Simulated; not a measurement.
Sr₂MgRu₃O₁₀: field-gradient calculation

System: Sr₂MgRu₃O₁₀ (16 atoms in the cell).
Method: DFT, r2SCAN, plane-wave PAW, default files, scalar-relativistic, no spin polarisation.

The structure derives from a Materials Project entry. It belongs to a series of runs on one base structure; here: functional r2SCAN. Figures and captions count atoms from 1; the log counts them from 0 in places.

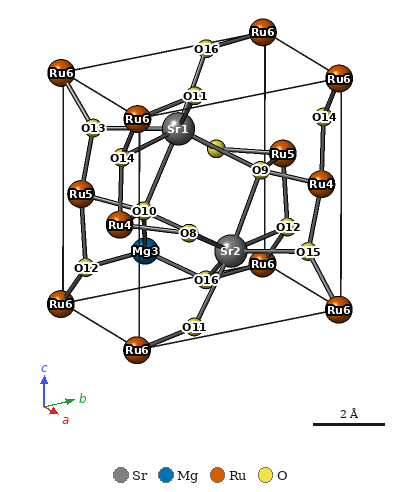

The structure as given in the input (ball-and-stick view of the cell of the calculation, seen slightly off an axis; atoms are numbered from 1 in the order of the input).

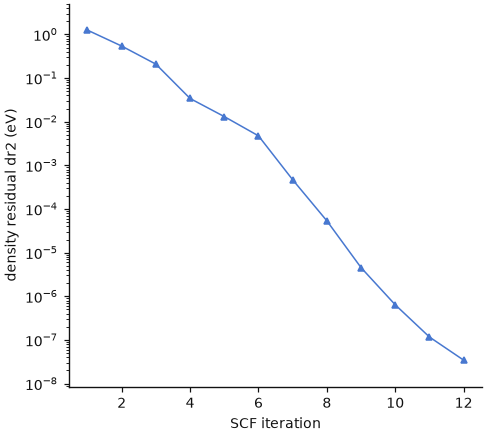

Convergence of the self-consistent field: density residual dr2 against the SCF iteration. The residual falls at every step.

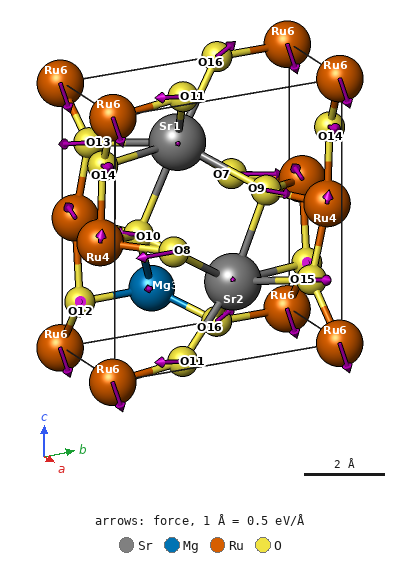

Forces on the atoms as pink arrows (ball-and-stick view of the cell of the calculation, seen slightly off an axis; atoms are numbered from 1 in the order of the input). The largest act on O7 (0.69 eV/Å); O14 (0.66 eV/Å); O13 (0.57 eV/Å); O8 (0.56 eV/Å), among others. The geometry is not a stationary point of this energy.

These pictures come from the run below.

### The input
```yaml
crystal:
  lattice:
    - [5.700250982, 0.0, 0.0]
    - [1.6924882768, 5.5801195268, 0.0]
    - [0.0269172361, 1.2790860604, 6.64065098]
  atoms:
    - { symbol: Sr, position: [0.44178349, 0.40405108, 0.77233942] }
    - { symbol: Sr, position: [0.54717103, 0.62554938, 0.2258392] }
    - { symbol: Mg, position: [0.08839801, 0.37393227, 0.17857343] }
    - { symbol: Ru, position: [0.77887847, 0.98607583, 0.49824059] }
    - { symbol: Ru, position: [0.21667486, 0.00720841, 0.51503579] }
    - { symbol: Ru, position: [0.99089404, 0.99297527, 0.99646613] }
    - { symbol: O, position: [0.0969035, 0.72260295, 0.56119238] }
    - { symbol: O, position: [0.90990887, 0.28056517, 0.43634407] }
    - { symbol: O, position: [0.55483927, 0.76972576, 0.55148455] }
    - { symbol: O, position: [0.43355001, 0.23522042, 0.44537082] }
    - { symbol: O, position: [0.82050858, 0.34122314, 0.00205537] }
    - { symbol: O, position: [0.24038198, 0.02196767, 0.19912075] }
    - { symbol: O, position: [0.21902879, 0.06535616, 0.79083789] }
    - { symbol: O, position: [0.77018466, 0.99925527, 0.78480111] }
    - { symbol: O, position: [0.80099098, 0.91280691, 0.22400815] }
    - { symbol: O, position: [0.19109045, 0.63648633, 0.02828934] }
kpoints:
  mp_grid: { grid: [6, 6, 5] }
scf:
  occupations: { method: fermi_dirac, width: 0.05 }
hamiltonian:
  xc: r2scan
  pseudopotentials: { kind: paw }
output:
  forces: true
  stress: true
  populations: true
  efg:
    quadrupole_moments_barn: { Sr: 0.305, Mg: 0.1994, Ru: 0.079, O: -0.02558 }
    contact_densities: true
```

Command:
```bash
dft run input.yaml --threads 1 --pin off --max-ram 3072MiB --backend cpu --events-out ev --progress --plain --runs-dir out
```

### Log
```
Sr, Ru: output.efg is read without spin–orbit coupling, which moves field gradients at and beside such atoms by some per cent and up to a factor of two; PAW files take it under magnetization.noncollinear and magnetization.spin_orbit
Engine: dft, aarch64-unknown-linux-gnu
Pseudopotentials: kind: paw
Pseudopotential: Sr, paw, valence charge 10, recommended cutoff 500 eV (meta_gga), Sr.paw
Pseudopotential: Mg, paw, valence charge 10, recommended cutoff 500 eV (meta_gga), Mg.paw
Pseudopotential: Ru, paw, valence charge 16, recommended cutoff 500 eV (meta_gga), Ru.paw
Pseudopotential: O, paw, valence charge 6, recommended cutoff 500 eV (meta_gga), O.paw
Functional definition: r2SCAN
  parameter k0 = 0.174
  parameter k1 = 0.065
  parameter a1 = 4.9479
  exchange = r2scan_x(k0 = k0, k1 = k1, a1 = a1)
  correlation = r2scan_c
Crystal: 16 atoms, lattice volume = 211.226 Å³
Basis set: ecut = 500 eV, 5375 PW (Γ), exchange–correlation on 180×180×200 points (64 copies of the dense FFT grid, shifted against one another)
Bands: 85, of which v1, the nominal top of the filled ones, is band 69 counted from 1 (68 counted from 0)
Symmetry: 1 space group operations
Space group: P1 (ITA 1), of the structure as read, at distance tolerance 6.0e-5 Å
k-points: 92 of 180 (time reversal used)
Non-local potential: Sr, projectors of the file, l = 0: 3, l = 1: 2, l = 2: 2
Non-local potential: Mg, projectors of the file, l = 0: 3, l = 1: 2, l = 2: 1
Non-local potential: Ru, projectors of the file, l = 0: 3, l = 1: 2, l = 2: 2, l = 3: 1
Non-local potential: O, projectors of the file, l = 0: 2, l = 1: 2, l = 2: 1
PAW form: soft (Blöchl's): semilocal exchange-correlation on the pseudo side does not see the compensation charge
PAW frozen core: Sr, regenerated for the run's functional (the file was generated under x = pbe(κ = 0.804, μ = 0.2195149727645171), c = pbe(β = 0.06672455060314922))
PAW frozen core: Mg, regenerated for the run's functional (the file was generated under x = pbe(κ = 0.804, μ = 0.2195149727645171), c = pbe(β = 0.06672455060314922))
PAW frozen core: Ru, regenerated for the run's functional (the file was generated under x = pbe(κ = 0.804, μ = 0.2195149727645171), c = pbe(β = 0.06672455060314922))
PAW frozen core: O, regenerated for the run's functional (the file was generated under x = pbe(κ = 0.804, μ = 0.2195149727645171), c = pbe(β = 0.06672455060314922))
PAW one-centre angular grid: Sr, 302 points (default); XC on 160 Gauss nodes
PAW one-centre angular grid: Mg, 302 points (default); XC on 224 Gauss nodes
PAW one-centre angular grid: Ru, 590 points (default); XC on 160 Gauss nodes
PAW one-centre angular grid: O, 302 points (default); XC on 160 Gauss nodes
Initial density: superposition of atomic densities (neutral atoms: chi_scale 0, normalization atom), corrected by the library's trained network
Initial wavefunctions: pseudopotential atomic-orbital guess
Functional: x = r2scan, c = r2scan; τ floored in thin density (d = 2e-4 eV/Å³)
SCF iter   1: F=—  HF=-32396.841595 eV  |F-HF|=—  |Δ(HF+E_count)|=         —  Δρ=2.37e-2  dr2=1.25e0  dr2_τ=8.74e-1  ethr=1.77e-3  ⟨swp⟩=7.4  Hψ=35498  notcnv=0  defer=222
preconditioner: auto → LDOS  [metal: Δε(μ)=0.011 eV  Ē_g=12.214 eV  σ=0.050 eV  W_gap=0.05  n_scr=62 (ndim 8)  ℏωp=25.8 eV  f_vac=0.098  D(μ)=9.19/eV (n_scr^D=74)  β→1.0]
SCF iter   2: F=—  HF=-32397.098127 eV  |F-HF|=—  |Δ(HF+E_count)|=   2.57e-1  Δρ=1.62e-2  dr2=5.40e-1  dr2_τ=6.12e-2  ethr=9.05e-4  ⟨swp⟩=3.0  Hψ=16070  notcnv=0  defer=565
SCF iter   3: F=—  HF=-32397.076022 eV  |F-HF|=—  |Δ(HF+E_count)|=   2.21e-2  Δρ=8.34e-3  dr2=2.08e-1  dr2_τ=4.31e-3  ethr=3.92e-4  ⟨swp⟩=2.0  Hψ=7985  notcnv=0  defer=565
SCF iter   4: F=—  HF=-32397.061082 eV  |F-HF|=—  |Δ(HF+E_count)|=   1.49e-2  Δρ=4.65e-3  dr2=3.40e-2  dr2_τ=4.39e-3  ethr=1.50e-4  ⟨swp⟩=2.0  Hψ=8927  notcnv=0  defer=565
SCF iter   5: F=—  HF=-32397.058008 eV  |F-HF|=—  |Δ(HF+E_count)|=   3.07e-3  Δρ=2.30e-3  dr2=1.31e-2  dr2_τ=6.46e-4  ethr=2.46e-5  ⟨swp⟩=1.0  Hψ=7255  notcnv=0  defer=565
SCF iter   6: F=—  HF=-32397.057128 eV  |F-HF|=—  |Δ(HF+E_count)|=   8.79e-4  Δρ=1.28e-3  dr2=4.74e-3  dr2_τ=1.90e-4  ethr=9.49e-6  ⟨swp⟩=1.2  Hψ=7272  notcnv=0  defer=565
SCF iter   7: F=—  HF=-32397.056864 eV  |F-HF|=—  |Δ(HF+E_count)|=   2.65e-4  Δρ=4.17e-4  dr2=4.68e-4  dr2_τ=1.58e-5  ethr=3.44e-6  ⟨swp⟩=1.0  Hψ=7255  notcnv=0  defer=565
SCF iter   8: F=—  HF=-32397.056839 eV  |F-HF|=—  |Δ(HF+E_count)|=   2.46e-5  Δρ=1.48e-4  dr2=5.36e-5  dr2_τ=2.50e-6  ethr=3.39e-7  ⟨swp⟩=1.2  Hψ=7405  notcnv=0  defer=565
SCF iter   9: F=—  HF=-32397.056313 eV  |F-HF|=—  |Δ(HF+E_count)|=   5.26e-4  Δρ=4.65e-5  dr2=4.54e-6  dr2_τ=3.18e-7  ethr=3.89e-8  ⟨swp⟩=1.6  Hψ=8696  notcnv=0  defer=565
SCF iter  10: F=—  HF=-32397.056313 eV  |F-HF|=—  |Δ(HF+E_count)|=   6.75e-8  Δρ=1.76e-5  dr2=6.39e-7  dr2_τ=4.16e-8  ethr=3.29e-9  ⟨swp⟩=2.0  Hψ=10685  notcnv=0  defer=565
SCF iter  11: F=—  HF=-32397.056313 eV  |F-HF|=—  |Δ(HF+E_count)|=   1.05e-8  Δρ=7.89e-6  dr2=1.17e-7  dr2_τ=1.08e-8  ethr=4.63e-10  ⟨swp⟩=1.6  Hψ=9136  notcnv=0  defer=565
SCF iter  12: F=-32397.056313 eV  HF=-32397.056313 eV  |F-HF|=2.78e-8  |Δ(HF+E_count)|=   2.91e-9  Δρ=4.03e-6  dr2=3.45e-8  dr2_τ=3.09e-9  ethr=7.25e-11  ⟨swp⟩=11.7  Hψ=30981  notcnv=0
SCF 1 converged in 12 iterations: F = -32397.056313 eV  dr2 = 3.45e-8
  greatest PAW one-centre occupation: 1.000 electrons in one spin orbital (limit 2), on the Mg atom at site 2 (counted from 0), in its partial waves of l = 0
SCF converged after 12 iterations
Free energy (F): -32397.056313 eV
Harris-Foulkes:  -32397.056313 eV  (|F-HF|=2.78e-8)
Internal energy: -32396.965105 eV  (E = F + TS)
E sigma→0 (E₀):  -32397.010709 eV
Entropy (-TS):   -0.091208 eV (-5.701 meV/atom)
Fermi energy:    8.914662 eV
--- Per-component energies (eV) ---
  E_band       = -1424.292216
  E_kinetic    = 3842.036638
  E_local      = -14045.007608  (includes V_loc(G=0)·N_el)
  E_nonlocal   = 1996.876607
  E_hartree    = 5021.420420
  E_xc         = -1632.874142
  E_vxc        = -2239.719477  (∫ρ·V_xc dr)
  E_paw        = -17754.528034  (= ΣΔE_a)
  E_vpaw       = -1166.133535  (= ΣTr[D̂ρ^β])
  E_aug_tail   = 0.010597  (compensation charges beyond the density's cutoff)
  E_vtau       = 144.803794  (kinetic-family band-sum trace: ∫τ·v_τ [+ j·A + Jᵃ·Aᵃ] dr)
  E_ewald      = -9823.329027
  E_core_change = -1.570557  (= ΣΔE_core)
  E_smearing   = -0.091208  (= −TS)
  E_closure    = 0.000000  (closes the sum)
  Σ components = -32397.056313   (vs F -32397.056313, Δ=0.00e0)
--- Forces (eV/Å), atoms counted from 1 ---
  atom   1  Sr     0.03368681     0.00799141    -0.05786010
  atom   2  Sr    -0.01268101     0.01328813     0.06722719
  atom   3  Mg    -0.08683514    -0.08902523    -0.01615442
  atom   4  Ru     0.06636269     0.04909977     0.18702687
  atom   5  Ru    -0.33899987    -0.02084431     0.15238877
  atom   6  Ru    -0.13353861     0.08405924    -0.43694791
  atom   7  O      0.01931468     0.67576259    -0.15632688
  atom   8  O      0.17158155    -0.53380863     0.06165536
  atom   9  O     -0.03350939     0.34584657    -0.15140094
  atom  10  O      0.06145714    -0.34461141     0.13799766
  atom  11  O      0.15154864    -0.39844185     0.10003399
  atom  12  O     -0.35931075     0.08604136    -0.07563165
  atom  13  O     -0.48937623    -0.29272401    -0.03007802
  atom  14  O      0.65254150    -0.05085794     0.08595252
  atom  15  O      0.48062068     0.15132152     0.03213901
  atom  16  O     -0.18282191     0.31675380     0.10002644
  max |Σ_I F_I| component: 1.49e-4 eV/Å
--- Stress (GPa, compression-positive) ---
       -7.646942       0.063477      -0.049733
        0.063477      -6.388195      -0.162939
       -0.049730      -0.162932      -7.225649
  P = ⅓ Tr σ = -7.0869 GPa (-70.869 kbar)
--- PAW observables at the nuclei: V_zz in 10²¹ V/m², potentials from the cell's mean, atoms counted from 1 ---
  atom   1  Sr V_zz =    +6.768918   η = 0.1289   by run symmetry: allowed   C_q = +49.9199 MHz
            electrostatic potential = -5510.448230 V   contact ρ = 400755.731369 e/Å³
  atom   2  Sr V_zz =    +9.754865   η = 0.3250   by run symmetry: allowed   C_q = +71.9408 MHz
            electrostatic potential = -5510.637872 V   contact ρ = 400757.040730 e/Å³
  atom   3  Mg V_zz =    -3.439105   η = 0.4102   by run symmetry: allowed   C_q = -16.5815 MHz
            electrostatic potential = -1105.937159 V   contact ρ = 7782.750832 e/Å³
  atom   4  Ru V_zz =   -12.298205   η = 0.5011   by run symmetry: allowed   C_q = -23.4922 MHz
            electrostatic potential = -6787.634154 V   contact ρ = 718986.952254 e/Å³
  atom   5  Ru V_zz =   +13.382180   η = 0.3383   by run symmetry: allowed   C_q = +25.5628 MHz
            electrostatic potential = -6787.884229 V   contact ρ = 718988.359961 e/Å³
  atom   6  Ru V_zz =    +9.596517   η = 0.8700   by run symmetry: allowed   C_q = +18.3314 MHz
            electrostatic potential = -6787.577631 V   contact ρ = 718995.691104 e/Å³
  atom   7  O  V_zz =    -9.895065   η = 0.6695   by run symmetry: allowed   C_q = +6.1203 MHz
            electrostatic potential = -623.624166 V   contact ρ = 2154.973034 e/Å³
  atom   8  O  V_zz =   -11.701436   η = 0.4793   by run symmetry: allowed   C_q = +7.2376 MHz
            electrostatic potential = -623.553853 V   contact ρ = 2153.586968 e/Å³
  atom   9  O  V_zz =    -7.529753   η = 0.7757   by run symmetry: allowed   C_q = +4.6573 MHz
            electrostatic potential = -624.097006 V   contact ρ = 2153.296873 e/Å³
  atom  10  O  V_zz =    -7.446335   η = 0.4193   by run symmetry: allowed   C_q = +4.6057 MHz
            electrostatic potential = -624.062005 V   contact ρ = 2153.091029 e/Å³
  atom  11  O  V_zz =    +7.687838   η = 0.2221   by run symmetry: allowed   C_q = -4.7551 MHz
            electrostatic potential = -624.945815 V   contact ρ = 2152.688125 e/Å³
  atom  12  O  V_zz =    +8.534540   η = 0.2198   by run symmetry: allowed   C_q = -5.2788 MHz
            electrostatic potential = -624.459167 V   contact ρ = 2152.790769 e/Å³
  atom  13  O  V_zz =    +6.635521   η = 0.7552   by run symmetry: allowed   C_q = -4.1042 MHz
            electrostatic potential = -623.823690 V   contact ρ = 2154.402851 e/Å³
  atom  14  O  V_zz =    +5.076083   η = 0.7642   by run symmetry: allowed   C_q = -3.1397 MHz
            electrostatic potential = -623.392263 V   contact ρ = 2154.260533 e/Å³
  atom  15  O  V_zz =    +6.149125   η = 0.6916   by run symmetry: allowed   C_q = -3.8034 MHz
            electrostatic potential = -623.834849 V   contact ρ = 2153.722785 e/Å³
  atom  16  O  V_zz =    +6.941418   η = 0.1720   by run symmetry: allowed   C_q = -4.2934 MHz
            electrostatic potential = -624.952312 V   contact ρ = 2151.900358 e/Å³
--- Band table (eV; the first three rows and the last of 92) ---
  k-point 0: bands = ["-67.9858", "-67.5032", "-67.4901", "-67.3358", "-36.9298", "-36.7803", "-36.7668", "-36.6546", "-36.5801", "-36.5526", "-36.4957", "-36.3107", "-36.2692", "-33.1655", "-33.1078", "-33.0379", "-25.6650", "-25.5747", "-11.2567", "-10.8438", "-10.6584", "-10.3621", "-10.2023", "-10.0770", "-9.9640", "-9.8540", "-9.6586", "-9.2241", "-7.1085", "-7.0436", "-6.9212", "-6.8828", "-6.6658", "-6.6371", "1.7800", "2.0944", "2.2850", "2.5685", "2.6189", "2.9073", "3.0615", "3.2268", "3.2407", "3.3672", "3.5332", "3.9391", "4.2960", "4.5942", "4.8659", "4.9232", "5.0557", "5.1156", "5.6965", "5.8784", "6.0398", "6.2452", "6.4418", "6.4677", "6.6126", "6.7065", "6.7260", "6.8203", "6.9590", "7.1535", "7.3720", "8.2200", "8.3179", "8.4345", "8.7122", "8.7920", "8.9729", "9.5730", "9.6794", "11.5272", "11.8626", "12.0778", "12.2808", "12.7114", "13.1499", "13.6288", "15.1108", "15.4039", "15.7045", "15.9430", "16.7921"]
  k-point 1: bands = ["-67.9858", "-67.5032", "-67.4901", "-67.3358", "-36.9298", "-36.7803", "-36.7666", "-36.6546", "-36.5790", "-36.5522", "-36.4974", "-36.3108", "-36.2693", "-33.1655", "-33.1078", "-33.0379", "-25.6637", "-25.5760", "-11.2217", "-10.8428", "-10.6563", "-10.4367", "-10.1641", "-10.0837", "-9.9778", "-9.8557", "-9.6456", "-9.2216", "-7.1053", "-7.0475", "-6.9201", "-6.8893", "-6.6677", "-6.6303", "1.8259", "2.1036", "2.2919", "2.3855", "2.4817", "2.8870", "3.1635", "3.2523", "3.3833", "3.5361", "3.8619", "3.9774", "4.1809", "4.4803", "4.6775", "4.8564", "5.1337", "5.4102", "5.6139", "5.8490", "5.9976", "6.0610", "6.3665", "6.4279", "6.4997", "6.6252", "6.7316", "6.8312", "6.9344", "7.1261", "7.3616", "8.0155", "8.1987", "8.6529", "8.8141", "8.9377", "9.0822", "9.5353", "9.6410", "11.6146", "11.8380", "11.9378", "12.2821", "12.5788", "13.4329", "13.8842", "14.9733", "15.2452", "15.7356", "16.4015", "16.7715"]
  k-point 2: bands = ["-67.9858", "-67.5031", "-67.4902", "-67.3358", "-36.9299", "-36.7803", "-36.7663", "-36.6546", "-36.5773", "-36.5512", "-36.5003", "-36.3108", "-36.2693", "-33.1655", "-33.1078", "-33.0379", "-25.6615", "-25.5783", "-11.1593", "-10.8399", "-10.6528", "-10.5129", "-10.1768", "-10.0952", "-10.0034", "-9.8284", "-9.6277", "-9.2173", "-7.0993", "-7.0543", "-6.9167", "-6.9018", "-6.6684", "-6.6214", "1.7603", "2.0510", "2.1455", "2.3634", "2.8257", "3.0009", "3.2015", "3.2432", "3.3959", "3.7411", "3.8146", "3.9475", "4.2906", "4.4486", "4.6065", "4.9948", "5.2408", "5.4157", "5.6382", "5.6865", "5.9328", "5.9454", "6.1911", "6.3480", "6.3972", "6.4884", "6.5737", "6.8055", "6.9401", "7.1296", "7.2949", "7.8176", "8.2112", "8.6905", "8.9450", "9.1816", "9.3212", "9.4289", "9.6287", "11.4838", "11.7833", "12.0156", "12.2841", "12.4237", "13.7566", "14.4509", "14.7278", "15.2972", "15.6482", "16.6613", "16.7582"]
  k-point 91: bands = ["-67.9858", "-67.5031", "-67.4887", "-67.3373", "-36.8714", "-36.7746", "-36.7662", "-36.6629", "-36.5772", "-36.5513", "-36.4983", "-36.3725", "-36.2700", "-33.1655", "-33.1078", "-33.0381", "-25.6611", "-25.5779", "-10.9338", "-10.7879", "-10.6334", "-10.5733", "-10.2777", "-10.1015", "-10.0233", "-9.9386", "-9.5981", "-9.3312", "-7.0880", "-7.0028", "-6.9083", "-6.8753", "-6.6857", "-6.6183", "1.6889", "2.1032", "2.6315", "2.7596", "2.9473", "3.0779", "3.2409", "3.4462", "3.5639", "3.6343", "3.8132", "3.8996", "4.0761", "4.2093", "4.3689", "4.8502", "5.0809", "5.1751", "5.4548", "5.5768", "5.7192", "5.7882", "6.0569", "6.2662", "6.4302", "6.6412", "6.7074", "6.7913", "6.8468", "7.0124", "7.2536", "7.8440", "8.4298", "8.7364", "8.8319", "9.2114", "9.2914", "9.5609", "9.9984", "10.7982", "11.3799", "12.1865", "12.3036", "12.6526", "13.5966", "14.6247", "15.1194", "15.8814", "16.0351", "16.4610", "16.8046"]
--- Löwdin populations: 16 sites ---
  site symbol       q [e]
     0     Sr      8.2532
     1     Sr      8.2510
     2     Mg      8.4058
     3     Ru     14.6531
     4     Ru     14.6903
     5     Ru     14.5486
     6      O      6.6826
     7      O      6.8237
     8      O      6.8067
     9      O      6.8773
    10      O      7.0176
    11      O      6.9511
    12      O      6.6675
    13      O      6.6218
    14      O      6.7056
    15      O      7.1055
  spilling = 0.006802 (of n_electrons = 138.000000)
```

### File populations.tsv
```
# site	symbol	l	j	q
# orbitals = lowdin
# n_electrons = 138.000000
# spilling = 0.006802
0	Sr	0_4S	-	1.973367
0	Sr	0_5S	-	0.301469
0	Sr	1_4P	-	5.978348
1	Sr	0_4S	-	1.968262
1	Sr	0_5S	-	0.307866
1	Sr	1_4P	-	5.974823
2	Mg	0_2S	-	1.994714
2	Mg	0_3S	-	0.411442
2	Mg	1_2P	-	5.999611
3	Ru	0_4S	-	1.970525
3	Ru	0_5S	-	0.436229
3	Ru	1_4P	-	5.992643
3	Ru	2_4D	-	6.253681
4	Ru	0_4S	-	1.967486
4	Ru	0_5S	-	0.446338
4	Ru	1_4P	-	5.992369
4	Ru	2_4D	-	6.284095
5	Ru	0_4S	-	1.972874
5	Ru	0_5S	-	0.444457
5	Ru	1_4P	-	5.992052
5	Ru	2_4D	-	6.139236
6	O	0_2S	-	1.846044
6	O	1_2P	-	4.836552
7	O	0_2S	-	1.838687
7	O	1_2P	-	4.984999
8	O	0_2S	-	1.830711
8	O	1_2P	-	4.976010
9	O	0_2S	-	1.838817
9	O	1_2P	-	5.038484
10	O	0_2S	-	1.857296
10	O	1_2P	-	5.160274
11	O	0_2S	-	1.839171
11	O	1_2P	-	5.111890
12	O	0_2S	-	1.830724
12	O	1_2P	-	4.836790
13	O	0_2S	-	1.815412
13	O	1_2P	-	4.806394
14	O	0_2S	-	1.818573
14	O	1_2P	-	4.887072
15	O	0_2S	-	1.848310
15	O	1_2P	-	5.257234
```

### Key numbers

| quantity | value |
| --- | --- |
| outcome | converged |
| space group (tolerance 0.01 Å) | P1 (1) |
| electrons treated | 138 |
| free energy | −32397.0563 eV |
| Fermi energy | 8.915 eV |
| pressure | −7.09 GPa |
| field gradient V_zz (10²¹ V/m²) | Sr 6.77, Sr 9.75, Mg −3.44, Ru −12.30, Ru 13.38, Ru 9.60, O −9.90, O −11.70 (the first 8 of 16 sites) |
| largest force (length of the vector) | 0.694 eV/Å |
| hardware | 1 thread of Arm Neoverse V2, 112 GiB of memory available, shared host |
| wall time | 8 min |
| peak memory | 1.7 GiB |

The program warns: the field gradients leave out spin–orbit coupling. The cell is under a tension of 7.1 GPa at this level, so it is not at its equilibrium volume.
